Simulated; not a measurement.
# SiGeH (quartet): PBE, BLYP, r2SCAN, B97M-V, PBE0, B3LYP over vertical spin and charge gaps, def2-QZVPP

Aim: run SiGeH (quartet) with these functionals over vertical spin and charge gaps, and hold them against the top wave-function level at the same points.

Computed with an electronic-structure code, Gaussian basis. Level: def2-QZVPP, all electrons in the functionals.

Plan: PBE, BLYP, r2SCAN, B97M-V, PBE0, B3LYP, at charge 0, quartet; charge 0, doublet; charge 0, sextet; charge 1, triplet; charge 1, quintet.

10 further runs of the same task are left out: 10 set aside as unsound or not needed.

**1. The system**

The geometry is a PBE0/def2-TZVP stationary point (not a proven minimum). No spin-orbit coupling is included. The filled d shell of Ge may be among the frozen orbitals whatever the setting's name suggests; the logs give the count.

3 atoms, charge 0, spin multiplicity 4.

Atoms are counted from 1 here; the program's logs count them from 0.

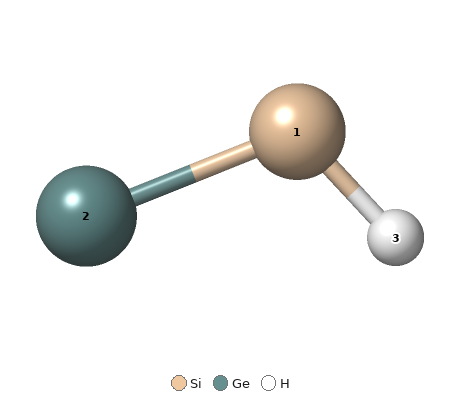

The structure; silicon light orange, germanium teal, hydrogen white; atoms are numbered from 1 in the order of the file.

No dispersion term is added; B97M-V holds VV10 nonlocal correlation. B3LYP takes the VWN-RPA correlation.

The geometry shown and the zero of energy belong to the point charge 0, quartet. The yardstick, RCCSD(T), and other wave-function levels (R restricted, U unrestricted, valence and pair active spaces) come from earlier runs.

**2. PBE, charge 0, quartet**

File in.yaml:

```yaml
crystal:
  periodic: [false, false, false]
  atoms:
    - {symbol: Si, position_ang: [0.000000, -0.103104, 1.700052]}
    - {symbol: Ge, position_ang: [0.000000, 0.022000, -0.689498]}
    - {symbol: H, position_ang: [0.000000, 1.287411, 2.319887]}
basis:
  gaussian: {orbitals: "def2-QZVPP.json"}
magnetization: {spin_polarized: true, initial_magnetization: 3}
hamiltonian: {xc: {name: PBE}}
output: {orbitals: {seedname: orbitals}}
```

Started as:

```bash
$ dft run in.yaml --threads 2 --pin off --events-out ev --progress --plain --max-ram 24576MiB --backend cuda --devices 0, --max-vram 18GiB
```

Standard output (excerpt; [...] marks lines left out):

```text
Functional definition: PBE
  name "PBE"
  cite "Perdew, Burke & Ernzerhof, Phys. Rev. Lett. 77, 3865 (1996) doi:10.1103/PhysRevLett.77.3865"
  parent pbe
[...]
920 factors; their error is unknown
[...]
mean field -64398.08355115 eV, -2366.5859199160 hartree, gradient 3.7e-5 eV, S^2 3.754102; 5 other end points of the search recorded, 0 dependent functions left out
reference -64398.08359061 eV, -2366.5859213662 hartree; 25, 22 occupied and 164, 167 virtual orbitals, 920 factors
Total energy: -64398.08359061 eV, -2366.5859213662 hartree
```

Wall time 11 s (1 × H100 (card shared with other runs) with 2 threads of AMD EPYC 7R13, shared host); peak host memory 0.8 GiB.

From the report: ⟨S²⟩ of the determinant 3.754 (pure quartet: 3.75).

**3. PBE, charge 0, doublet**

Changes to in.yaml since step 2:

```diff
@@ -8,3 +8,3 @@
   gaussian: {orbitals: "def2-QZVPP.json"}
-magnetization: {spin_polarized: true, initial_magnetization: 3}
+magnetization: {spin_polarized: true, initial_magnetization: 1}
 hamiltonian: {xc: {name: PBE}}
```

Launched as before.

Standard output (excerpt; [...] marks lines left out):

```text
Functional definition: PBE
  name "PBE"
  cite "Perdew, Burke & Ernzerhof, Phys. Rev. Lett. 77, 3865 (1996) doi:10.1103/PhysRevLett.77.3865"
  parent pbe
[...]
920 factors; their error is unknown
[...]
mean field -64398.60083276 eV, -2366.6049296644 hartree, gradient 6.4e-6 eV, S^2 0.773817; 10 other end points of the search recorded, 0 dependent functions left out
reference -64398.60086778 eV, -2366.6049309515 hartree; 24, 23 occupied and 165, 166 virtual orbitals, 920 factors
Total energy: -64398.60086778 eV, -2366.6049309515 hartree
```

Wall time 12 s (1 × H100 (card shared with other runs) with 2 threads of AMD EPYC 7R13, shared host); peak host memory 0.8 GiB.

From the report: ⟨S²⟩ of the determinant 0.774 (pure doublet: 0.75).

From charge 0, quartet: -0.517 eV.

**4. PBE, charge 0, sextet**

Changes to in.yaml since step 3:

```diff
@@ -8,3 +8,3 @@
   gaussian: {orbitals: "def2-QZVPP.json"}
-magnetization: {spin_polarized: true, initial_magnetization: 1}
+magnetization: {spin_polarized: true, initial_magnetization: 5}
 hamiltonian: {xc: {name: PBE}}
```

Launched as before.

Standard output (excerpt; [...] marks lines left out):

```text
Functional definition: PBE
  name "PBE"
  cite "Perdew, Burke & Ernzerhof, Phys. Rev. Lett. 77, 3865 (1996) doi:10.1103/PhysRevLett.77.3865"
  parent pbe
[...]
920 factors; their error is unknown
[...]
mean field -64395.08676471 eV, -2366.4757900454 hartree, gradient 8.2e-6 eV, S^2 8.752365; 0 other end points of the search recorded, 0 dependent functions left out
reference -64395.08680633 eV, -2366.4757915753 hartree; 26, 21 occupied and 163, 168 virtual orbitals, 920 factors
Total energy: -64395.08680633 eV, -2366.4757915753 hartree
```

It took 3.5 s on 1 × H100 (card shared with other runs) with 2 threads of AMD EPYC 7R13, shared host; peak host memory 0.79 GiB.

From the report: ⟨S²⟩ of the determinant 8.752 (pure sextet: 8.75).

From charge 0, quartet: +2.997 eV.

**5. PBE, charge 1, triplet**

Changes to in.yaml since step 4:

```diff
@@ -8,3 +8,4 @@
   gaussian: {orbitals: "def2-QZVPP.json"}
-magnetization: {spin_polarized: true, initial_magnetization: 5}
+total_charge: 1
+magnetization: {spin_polarized: true, initial_magnetization: 2}
 hamiltonian: {xc: {name: PBE}}
```

Launched as before.

Standard output (excerpt; [...] marks lines left out):

```text
Functional definition: PBE
  name "PBE"
  cite "Perdew, Burke & Ernzerhof, Phys. Rev. Lett. 77, 3865 (1996) doi:10.1103/PhysRevLett.77.3865"
  parent pbe
[...]
920 factors; their error is unknown
[...]
mean field -64390.98826878 eV, -2366.3251730984 hartree, gradient 5.3e-5 eV, S^2 2.011701; 4 other end points of the search recorded, 0 dependent functions left out
reference -64390.98831279 eV, -2366.3251747156 hartree; 24, 22 occupied and 165, 167 virtual orbitals, 920 factors
Total energy: -64390.98831279 eV, -2366.3251747156 hartree
```

Run time: 4.1 s. Hardware: 1 × H100 (card shared with other runs) with 2 threads of AMD EPYC 7R13, shared host; peak host memory 0.79 GiB.

From the report: ⟨S²⟩ of the determinant 2.012 (pure triplet: 2.00).

From charge 0, quartet: +7.095 eV.

**6. PBE, charge 1, quintet**

Changes to in.yaml since step 5:

```diff
@@ -9,3 +9,3 @@
 total_charge: 1
-magnetization: {spin_polarized: true, initial_magnetization: 2}
+magnetization: {spin_polarized: true, initial_magnetization: 4}
 hamiltonian: {xc: {name: PBE}}
```

Same command.

Standard output (excerpt; [...] marks lines left out):

```text
Functional definition: PBE
  name "PBE"
  cite "Perdew, Burke & Ernzerhof, Phys. Rev. Lett. 77, 3865 (1996) doi:10.1103/PhysRevLett.77.3865"
  parent pbe
[...]
920 factors; their error is unknown
[...]
mean field -64388.63564736 eV, -2366.2387158556 hartree, gradient 2.1e-5 eV, S^2 6.002592; 3 other end points of the search recorded, 0 dependent functions left out
reference -64388.63569415 eV, -2366.2387175753 hartree; 25, 21 occupied and 164, 168 virtual orbitals, 920 factors
Total energy: -64388.63569415 eV, -2366.2387175753 hartree
```

Run time: 4.4 s. Hardware: 1 × H100 (card shared with other runs) with 2 threads of AMD EPYC 7R13, shared host; peak host memory 0.78 GiB.

From the report: ⟨S²⟩ of the determinant 6.003 (pure quintet: 6.00).

From charge 0, quartet: +9.448 eV.

**7. BLYP, charge 0, quartet**

Changes to in.yaml since step 6:

```diff
@@ -8,5 +8,3 @@
   gaussian: {orbitals: "def2-QZVPP.json"}
-total_charge: 1
-magnetization: {spin_polarized: true, initial_magnetization: 4}
-hamiltonian: {xc: {name: PBE}}
-output: {orbitals: {seedname: orbitals}}
+magnetization: {spin_polarized: true, initial_magnetization: 3}
+hamiltonian: {xc: {name: BLYP}}
```

Same command.

Standard output (excerpt; [...] marks lines left out):

```text
Functional definition: BLYP
  name "BLYP"
  cite "Becke, Phys. Rev. A 38, 3098 (1988) doi:10.1103/PhysRevA.38.3098"
  cite "Lee, Yang & Parr, Phys. Rev. B 37, 785 (1988) doi:10.1103/PhysRevB.37.785"
[...]
920 factors; their error is unknown
[...]
mean field -64412.41458336 eV, -2367.1125756359 hartree, gradient 1.2e-5 eV, S^2 3.752858; 3 other end points of the search recorded, 0 dependent functions left out
reference -64412.41485802 eV, -2367.1125857292 hartree; 25, 22 occupied and 164, 167 virtual orbitals, 920 factors
Total energy: -64412.41485802 eV, -2367.1125857292 hartree
```

Run time: 7.5 s. Hardware: 1 × H100 (card shared with other runs) with 2 threads of AMD EPYC 7R13, shared host; peak host memory 0.79 GiB.

From the report: ⟨S²⟩ of the determinant 3.753 (pure quartet: 3.75).

**8. BLYP, charge 0, doublet**

Changes to in.yaml since step 7:

```diff
@@ -8,3 +8,3 @@
   gaussian: {orbitals: "def2-QZVPP.json"}
-magnetization: {spin_polarized: true, initial_magnetization: 3}
+magnetization: {spin_polarized: true, initial_magnetization: 1}
 hamiltonian: {xc: {name: BLYP}}
```

The command is unchanged.

Standard output (excerpt; [...] marks lines left out):

```text
Functional definition: BLYP
  name "BLYP"
  cite "Becke, Phys. Rev. A 38, 3098 (1988) doi:10.1103/PhysRevA.38.3098"
  cite "Lee, Yang & Parr, Phys. Rev. B 37, 785 (1988) doi:10.1103/PhysRevB.37.785"
[...]
920 factors; their error is unknown
[...]
mean field -64413.05279735 eV, -2367.1360295673 hartree, gradient 7.1e-6 eV, S^2 0.753371; 11 other end points of the search recorded, 0 dependent functions left out
reference -64413.05305919 eV, -2367.1360391898 hartree; 24, 23 occupied and 165, 166 virtual orbitals, 920 factors
Total energy: -64413.05305919 eV, -2367.1360391898 hartree
```

It took 16 s on 1 × H100 (card shared with other runs) with 2 threads of AMD EPYC 7R13, shared host; peak host memory 0.82 GiB.

From the report: ⟨S²⟩ of the determinant 0.753 (pure doublet: 0.75).

From charge 0, quartet: -0.638 eV.

**9. BLYP, charge 0, sextet**

Changes to in.yaml since step 8:

```diff
@@ -8,3 +8,3 @@
   gaussian: {orbitals: "def2-QZVPP.json"}
-magnetization: {spin_polarized: true, initial_magnetization: 1}
+magnetization: {spin_polarized: true, initial_magnetization: 5}
 hamiltonian: {xc: {name: BLYP}}
```

The command is unchanged.

Standard output (excerpt; [...] marks lines left out):

```text
Functional definition: BLYP
  name "BLYP"
  cite "Becke, Phys. Rev. A 38, 3098 (1988) doi:10.1103/PhysRevA.38.3098"
  cite "Lee, Yang & Parr, Phys. Rev. B 37, 785 (1988) doi:10.1103/PhysRevB.37.785"
[...]
920 factors; their error is unknown
[...]
mean field -64409.09273370 eV, -2366.9904999124 hartree, gradient 5.2e-5 eV, S^2 8.751997; 0 other end points of the search recorded, 0 dependent functions left out
reference -64409.09301163 eV, -2366.9905101262 hartree; 26, 21 occupied and 163, 168 virtual orbitals, 920 factors
Total energy: -64409.09301163 eV, -2366.9905101262 hartree
```

Run time: 10 s. Hardware: 1 × H100 (card shared with other runs) with 2 threads of AMD EPYC 7R13, shared host; peak host memory 0.79 GiB.

From the report: ⟨S²⟩ of the determinant 8.752 (pure sextet: 8.75).

From charge 0, quartet: +3.322 eV.

**10. BLYP, charge 1, triplet**

Changes to in.yaml since step 9:

```diff
@@ -8,3 +8,4 @@
   gaussian: {orbitals: "def2-QZVPP.json"}
-magnetization: {spin_polarized: true, initial_magnetization: 5}
+total_charge: 1
+magnetization: {spin_polarized: true, initial_magnetization: 2}
 hamiltonian: {xc: {name: BLYP}}
```

Launched as before.

Standard output (excerpt; [...] marks lines left out):

```text
Functional definition: BLYP
  name "BLYP"
  cite "Becke, Phys. Rev. A 38, 3098 (1988) doi:10.1103/PhysRevA.38.3098"
  cite "Lee, Yang & Parr, Phys. Rev. B 37, 785 (1988) doi:10.1103/PhysRevB.37.785"
[...]
920 factors; their error is unknown
[...]
mean field -64405.54451079 eV, -2366.8601051254 hartree, gradient 5.2e-5 eV, S^2 2.007762; 4 other end points of the search recorded, 0 dependent functions left out
reference -64405.54479453 eV, -2366.8601155526 hartree; 24, 22 occupied and 165, 167 virtual orbitals, 920 factors
Total energy: -64405.54479453 eV, -2366.8601155526 hartree
```

It took 5.5 s on 1 × H100 (card shared with other runs) with 2 threads of AMD EPYC 7R13, shared host; peak host memory 0.79 GiB.

From the report: ⟨S²⟩ of the determinant 2.008 (pure triplet: 2.00).

From charge 0, quartet: +6.870 eV.

**11. BLYP, charge 1, quintet**

Changes to in.yaml since step 10:

```diff
@@ -9,3 +9,3 @@
 total_charge: 1
-magnetization: {spin_polarized: true, initial_magnetization: 2}
+magnetization: {spin_polarized: true, initial_magnetization: 4}
 hamiltonian: {xc: {name: BLYP}}
```

Launched as before.

Standard output (excerpt; [...] marks lines left out):

```text
Functional definition: BLYP
  name "BLYP"
  cite "Becke, Phys. Rev. A 38, 3098 (1988) doi:10.1103/PhysRevA.38.3098"
  cite "Lee, Yang & Parr, Phys. Rev. B 37, 785 (1988) doi:10.1103/PhysRevB.37.785"
[...]
920 factors; their error is unknown
[...]
mean field -64402.95767103 eV, -2366.7650405178 hartree, gradient 2.4e-5 eV, S^2 6.002517; 3 other end points of the search recorded, 0 dependent functions left out
reference -64402.95795626 eV, -2366.7650509997 hartree; 25, 21 occupied and 164, 168 virtual orbitals, 920 factors
Total energy: -64402.95795626 eV, -2366.7650509997 hartree
```

Run time: 7.5 s. Hardware: 1 × H100 (card shared with other runs) with 2 threads of AMD EPYC 7R13, shared host; peak host memory 0.79 GiB.

From the report: ⟨S²⟩ of the determinant 6.003 (pure quintet: 6.00).

From charge 0, quartet: +9.457 eV.

**12. r2SCAN, charge 0, quartet**

Changes to in.yaml since step 11:

```diff
@@ -8,4 +8,3 @@
   gaussian: {orbitals: "def2-QZVPP.json"}
-total_charge: 1
-magnetization: {spin_polarized: true, initial_magnetization: 4}
-hamiltonian: {xc: {name: BLYP}}
+magnetization: {spin_polarized: true, initial_magnetization: 3}
+hamiltonian: {xc: {name: r2SCAN}}
```

Launched as before.

Standard output (excerpt; [...] marks lines left out):

```text
Functional definition: r2SCAN
  name "r2SCAN"
  cite "Furness, Kaplan, Ning, Perdew & Sun, J. Phys. Chem. Lett. 11, 8208 (2020) doi:10.1021/acs.jpclett.0c02405"
  cite "Furness, Kaplan, Ning, Perdew & Sun, J. Phys. Chem. Lett. 11, 9248 (2020) doi:10.1021/acs.jpclett.0c03077"
  parent r2scan
[...]
920 factors; their error is unknown
[...]
mean field -64409.46056380 eV, -2367.0040174193 hartree, gradient 2.1e-5 eV, S^2 3.760071; 4 other end points of the search recorded, 0 dependent functions left out
reference -64409.46058074 eV, -2367.0040180416 hartree; 25, 22 occupied and 164, 167 virtual orbitals, 920 factors
Total energy: -64409.46058074 eV, -2367.0040180416 hartree
```

Run time: 8.5 s. Hardware: 1 × H100 (card shared with other runs) with 2 threads of AMD EPYC 7R13, shared host; peak host memory 0.81 GiB.

From the report: ⟨S²⟩ of the determinant 3.760 (pure quartet: 3.75).

**13. r2SCAN, charge 0, doublet**

Changes to in.yaml since step 12:

```diff
@@ -8,3 +8,3 @@
   gaussian: {orbitals: "def2-QZVPP.json"}
-magnetization: {spin_polarized: true, initial_magnetization: 3}
+magnetization: {spin_polarized: true, initial_magnetization: 1}
 hamiltonian: {xc: {name: r2SCAN}}
```

The command is unchanged.

Standard output (excerpt; [...] marks lines left out):

```text
Functional definition: r2SCAN
  name "r2SCAN"
  cite "Furness, Kaplan, Ning, Perdew & Sun, J. Phys. Chem. Lett. 11, 8208 (2020) doi:10.1021/acs.jpclett.0c02405"
  cite "Furness, Kaplan, Ning, Perdew & Sun, J. Phys. Chem. Lett. 11, 9248 (2020) doi:10.1021/acs.jpclett.0c03077"
  parent r2scan
[...]
920 factors; their error is unknown
[...]
mean field -64409.87351796 eV, -2367.0191932047 hartree, gradient 6.0e-6 eV, S^2 1.073178; 14 other end points of the search recorded, 0 dependent functions left out
reference -64409.87353470 eV, -2367.0191938201 hartree; 24, 23 occupied and 165, 166 virtual orbitals, 920 factors
Total energy: -64409.87353470 eV, -2367.0191938201 hartree
```

It took 11 s on 1 × H100 (card shared with other runs) with 2 threads of AMD EPYC 7R13, shared host; peak host memory 0.84 GiB.

From the report: ⟨S²⟩ of the determinant 1.073 (pure doublet: 0.75).

From charge 0, quartet: -0.413 eV.

**14. r2SCAN, charge 0, sextet**

Changes to in.yaml since step 13:

```diff
@@ -8,3 +8,3 @@
   gaussian: {orbitals: "def2-QZVPP.json"}
-magnetization: {spin_polarized: true, initial_magnetization: 1}
+magnetization: {spin_polarized: true, initial_magnetization: 5}
 hamiltonian: {xc: {name: r2SCAN}}
```

Launched as before.

Standard output (excerpt; [...] marks lines left out):

```text
Functional definition: r2SCAN
  name "r2SCAN"
  cite "Furness, Kaplan, Ning, Perdew & Sun, J. Phys. Chem. Lett. 11, 8208 (2020) doi:10.1021/acs.jpclett.0c02405"
  cite "Furness, Kaplan, Ning, Perdew & Sun, J. Phys. Chem. Lett. 11, 9248 (2020) doi:10.1021/acs.jpclett.0c03077"
  parent r2scan
[...]
920 factors; their error is unknown
[...]
mean field -64406.75240015 eV, -2366.9044942409 hartree, gradient 3.3e-5 eV, S^2 8.755207; 0 other end points of the search recorded, 0 dependent functions left out
reference -64406.75241701 eV, -2366.9044948605 hartree; 26, 21 occupied and 163, 168 virtual orbitals, 920 factors
Total energy: -64406.75241701 eV, -2366.9044948605 hartree
```

It took 6.5 s on 1 × H100 (card shared with other runs) with 2 threads of AMD EPYC 7R13, shared host; peak host memory 0.81 GiB.

From the report: ⟨S²⟩ of the determinant 8.755 (pure sextet: 8.75).

From charge 0, quartet: +2.708 eV.

**15. r2SCAN, charge 1, triplet**

Changes to in.yaml since step 14:

```diff
@@ -8,3 +8,4 @@
   gaussian: {orbitals: "def2-QZVPP.json"}
-magnetization: {spin_polarized: true, initial_magnetization: 5}
+total_charge: 1
+magnetization: {spin_polarized: true, initial_magnetization: 2}
 hamiltonian: {xc: {name: r2SCAN}}
```

The command is unchanged.

Standard output (excerpt; [...] marks lines left out):

```text
Functional definition: r2SCAN
  name "r2SCAN"
  cite "Furness, Kaplan, Ning, Perdew & Sun, J. Phys. Chem. Lett. 11, 8208 (2020) doi:10.1021/acs.jpclett.0c02405"
  cite "Furness, Kaplan, Ning, Perdew & Sun, J. Phys. Chem. Lett. 11, 9248 (2020) doi:10.1021/acs.jpclett.0c03077"
  parent r2scan
[...]
920 factors; their error is unknown
[...]
mean field -64402.22427209 eV, -2366.7380886038 hartree, gradient 4.2e-5 eV, S^2 2.047069; 0 other end points of the search recorded, 0 dependent functions left out
reference -64402.22429075 eV, -2366.7380892895 hartree; 24, 22 occupied and 165, 167 virtual orbitals, 920 factors
Total energy: -64402.22429075 eV, -2366.7380892895 hartree
```

Wall time 8 s (1 × H100 (card shared with other runs) with 2 threads of AMD EPYC 7R13, shared host); peak host memory 0.82 GiB.

From the report: ⟨S²⟩ of the determinant 2.047 (pure triplet: 2.00).

From charge 0, quartet: +7.236 eV.

**16. r2SCAN, charge 1, quintet**

Changes to in.yaml since step 15:

```diff
@@ -9,3 +9,3 @@
 total_charge: 1
-magnetization: {spin_polarized: true, initial_magnetization: 2}
+magnetization: {spin_polarized: true, initial_magnetization: 4}
 hamiltonian: {xc: {name: r2SCAN}}
```

Launched as before.

Standard output (excerpt; [...] marks lines left out):

```text
Functional definition: r2SCAN
  name "r2SCAN"
  cite "Furness, Kaplan, Ning, Perdew & Sun, J. Phys. Chem. Lett. 11, 8208 (2020) doi:10.1021/acs.jpclett.0c02405"
  cite "Furness, Kaplan, Ning, Perdew & Sun, J. Phys. Chem. Lett. 11, 9248 (2020) doi:10.1021/acs.jpclett.0c03077"
  parent r2scan
[...]
920 factors; their error is unknown
[...]
mean field -64400.09060725 eV, -2366.6596778670 hartree, gradient 7.7e-5 eV, S^2 6.006311; 3 other end points of the search recorded, 0 dependent functions left out
reference -64400.09062574 eV, -2366.6596785468 hartree; 25, 21 occupied and 164, 168 virtual orbitals, 920 factors
Total energy: -64400.09062574 eV, -2366.6596785468 hartree
```

Run time: 3.5 s. Hardware: 1 × H100 (card shared with other runs) with 2 threads of AMD EPYC 7R13, shared host; peak host memory 0.82 GiB.

From the report: ⟨S²⟩ of the determinant 6.006 (pure quintet: 6.00).

From charge 0, quartet: +9.370 eV.

**17. B97M-V, charge 0, quartet**

Changes to in.yaml since step 16:

```diff
@@ -8,4 +8,3 @@
   gaussian: {orbitals: "def2-QZVPP.json"}
-total_charge: 1
-magnetization: {spin_polarized: true, initial_magnetization: 4}
-hamiltonian: {xc: {name: r2SCAN}}
+magnetization: {spin_polarized: true, initial_magnetization: 3}
+hamiltonian: {xc: {name: B97M-V}}
```

The command is unchanged.

Standard output (excerpt; [...] marks lines left out):

```text
Functional definition: B97M-V
  name "B97M-V"
  cite "Mardirossian & Head-Gordon, J. Chem. Phys. 142, 074111 (2015) doi:10.1063/1.4907719"
  cite "Becke, J. Chem. Phys. 107, 8554 (1997) doi:10.1063/1.475007"
  cite "Vydrov & Van Voorhis, J. Chem. Phys. 133, 244103 (2010) doi:10.1063/1.3521275"
  # Of w^i u^j: cxij and so on, Table III.
[...]
  gx(w, u) = cx00 + cx01*u + cx02*u^2 + (cx10 + cx11*u)*w
[...]
  gos(w, u) = cos00 + cos01*u + cos03*u^3 + cos10*w + cos32*w^3*u^2
[...]
      + integral(e_c_pw_mod_opposite_spin*gos(b97_w_opposite, b97_u_opposite)) + vv10(b, c)
920 factors; their error is unknown
[...]
mean field -64397.67916796 eV, -2366.5710591079 hartree, gradient 5.8e-5 eV, S^2 3.756303; 5 other end points of the search recorded, 0 dependent functions left out
reference -64397.67922316 eV, -2366.5710611365 hartree; 25, 22 occupied and 164, 167 virtual orbitals, 920 factors
Total energy: -64397.67922316 eV, -2366.5710611365 hartree
```

Run time: 9 s. Hardware: 1 × H100 (card shared with other runs) with 2 threads of AMD EPYC 7R13, shared host; peak host memory 0.88 GiB.

From the report: ⟨S²⟩ of the determinant 3.756 (pure quartet: 3.75).

(Continued in part 2 of 2.)
